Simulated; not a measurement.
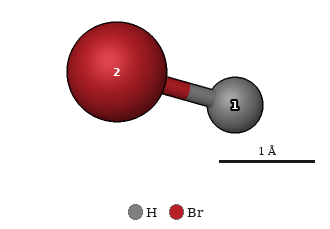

Fig. 1: The input geometry (ball-and-stick view, seen at a tilt; atoms are numbered from 1 in the order of the input). Bond lengths as drawn: Br–H 1.42 Å.

# Geometry relaxation, with input and output: HBr

The run: geometry relaxation of HBr. Method and program: RKS PBE0-D4/def2-TZVP.

Figures and captions count atoms from 1; the log counts them from 0 in places.

Log
```
Functional definition: PBE0
  name "PBE0"
  cite "Adamo & Barone, J. Chem. Phys. 110, 6158 (1999) doi:10.1063/1.478522"
  cite "Perdew, Burke & Ernzerhof, Phys. Rev. Lett. 77, 3865 (1996) doi:10.1103/PhysRevLett.77.3865"
  parent pbe
  parameter a = 0.25
  parameter kappa = 0.804
  parameter beta = 0.06672455060314922
  exchange = (1 - a)*pbe_x(kappa = kappa, mu = beta*pi^2/3) + a*exact_x
  correlation = pbe_c(beta = beta)
457 factors; their error is unknown
mean field evaluation 1: about -70054.0300 eV, gradient 6.5e0 eV
mean field evaluation 2: about -70054.0956 eV, gradient 3.6e0 eV
mean field evaluation 4: about -70054.1314 eV, gradient 7.0e-2 eV
mean field evaluation 8: about -70054.5726 eV, gradient 7.1e-3 eV
mean field -70054.57263446 eV, -2574.4580596215 hartree, gradient 2.1e-5 eV, S^2 0.000000; 0 other end points of the search recorded, 0 dependent functions left out
the calculation of the forces begins
reference -70054.57265174 eV, -2574.4580602565 hartree; 18, 18 occupied and 36, 36 virtual orbitals, 457 factors
relax step   1: F+E_penalty+E_count = -70054.57815489 eV  Δ(F+E_penalty+E_count) = +0.000e0 eV  max|allowed force component| = 8.345e-2 eV/Å  Δτ_max = 0.0000 Å  (23 SCF iters, accepted)
these checks for a lower state are left out or cut short: starts, cluster_reference, orbital_swaps, neighbouring_geometries, increment
457 factors; their error is unknown
mean field evaluation 16: about -70054.1322 eV, gradient 1.3e-4 eV
mean field -70054.57277728 eV, -2574.4580648700 hartree, gradient 9.2e-6 eV, S^2 0.000000; 0 other end points of the search recorded, 0 dependent functions left out
the calculation of the forces begins
reference -70054.57279455 eV, -2574.4580655049 hartree; 18, 18 occupied and 36, 36 virtual orbitals, 457 factors
relax step   2: F+E_penalty+E_count = -70054.57829680 eV  Δ(F+E_penalty+E_count) = -1.419e-4 eV  max|allowed force component| = 1.498e-2 eV/Å  Δτ_max = 0.0014 Å  (29 SCF iters, accepted)
these checks for a lower state are left out or cut short: starts, cluster_reference, orbital_swaps, neighbouring_geometries, increment
457 factors; their error is unknown
mean field -70054.57278216 eV, -2574.4580650494 hartree, gradient 9.1e-6 eV, S^2 0.000000; 0 other end points of the search recorded, 0 dependent functions left out
the calculation of the forces begins
reference -70054.57279944 eV, -2574.4580656843 hartree; 18, 18 occupied and 36, 36 virtual orbitals, 457 factors
relax step   3: F+E_penalty+E_count = -70054.57830148 eV  Δ(F+E_penalty+E_count) = -4.682e-6 eV  max|allowed force component| = 4.377e-5 eV/Å  Δτ_max = 0.0003 Å  (29 SCF iters, accepted)
457 factors; their error is unknown
mean field evaluation 32: about -70054.1322 eV, gradient 1.2e-4 eV
```

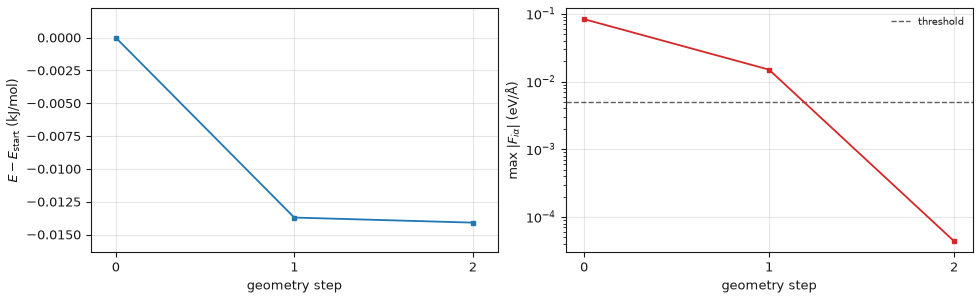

Fig. 2: Progress of the relaxation, step by step (the first geometry is step 0 here and step 1 in the log). After 2 geometry steps the energy has fallen by 0.01 kJ/mol. The largest force component goes from 0.083 to under 0.0001 eV/Å. No atom moves by more than 0.005 Å after the best rigid fit.

```
mean field -70054.57278216 eV, -2574.4580650494 hartree, gradient 9.1e-6 eV, S^2 0.000000; 1 other end points of the search recorded, 0 dependent functions left out
the calculation of the forces begins
reference -70054.57279944 eV, -2574.4580656843 hartree; 18, 18 occupied and 36, 36 virtual orbitals, 457 factors
Total energy: -70054.57831875 eV, -2574.4582685156 hartree
Atom 0 at     1.768737     1.083138    -0.082043 Å, force    -0.000011    -0.000044     0.000006 eV/Å
Atom 1 at     2.110600     2.447467    -0.281268 Å, force     0.000011     0.000044    -0.000006 eV/Å
Dipole moment:    -0.047731    -0.190490     0.027816 e Å
```

Trajectory as extended XYZ (Å, eV, eV/Å), 3 frames, from step=1 to step=3
```
2
Properties=species:S:1:pos:R:3:forces:R:3 step=1 energy=-70054.57815
H     1.7683    1.0815   -0.0818    0.0209   0.0835  -0.0122
Br    2.1110    2.4491   -0.2815   -0.0209  -0.0835   0.0122
2
Properties=species:S:1:pos:R:3:forces:R:3 step=2 energy=-70054.57830
H     1.7687    1.0829   -0.0820    0.0038   0.0150  -0.0022
Br    2.1107    2.4478   -0.2813   -0.0038  -0.0150   0.0022
2
Properties=species:S:1:pos:R:3:forces:R:3 step=3 energy=-70054.57830
H     1.7687    1.0831   -0.0820    0.0000   0.0000   0.0000
Br    2.1106    2.4475   -0.2813    0.0000   0.0000   0.0000
```

The run was set up as follows.

Input
```yaml
crystal:
  periodic: [false, false, false]
  atoms:
    - {symbol: H, position_ang: [1.768332, 1.081522, -0.081807]}
    - {symbol: Br, position_ang: [2.111005, 2.449083, -0.281504]}
basis:
  gaussian: {orbitals: def2-TZVP}
hamiltonian: {xc: pbe0, dispersion: d4}
relax: {f_tol: 0.005, max_steps: 200}
```

Command:
```bash
dft run in.yaml --threads 4 --pin off --events-out ev --progress --plain --max-ram 9574MiB
```

Key numbers

```json
{"quantity": "outcome", "value": "converged"}
{"quantity": "total energy", "value": "−70054.5783 eV"}
{"quantity": "mean-field energy", "value": "−70054.5728 eV"}
{"quantity": "dispersion energy", "value": "−0.0055 eV"}
{"quantity": "SCF solution under orbital rotations", "value": "stable"}
{"quantity": "largest force (length of the vector) at the end", "value": "under 0.001 eV/Å"}
{"quantity": "dipole moment", "value": "0.95 D"}
{"quantity": "hardware", "value": "4 threads of Arm Neoverse V2, 23 GiB of memory available, shared host"}
{"quantity": "wall time", "value": "0.9 s (CPU time 2.7 s)"}
{"quantity": "peak memory", "value": "0.4 GiB"}
```
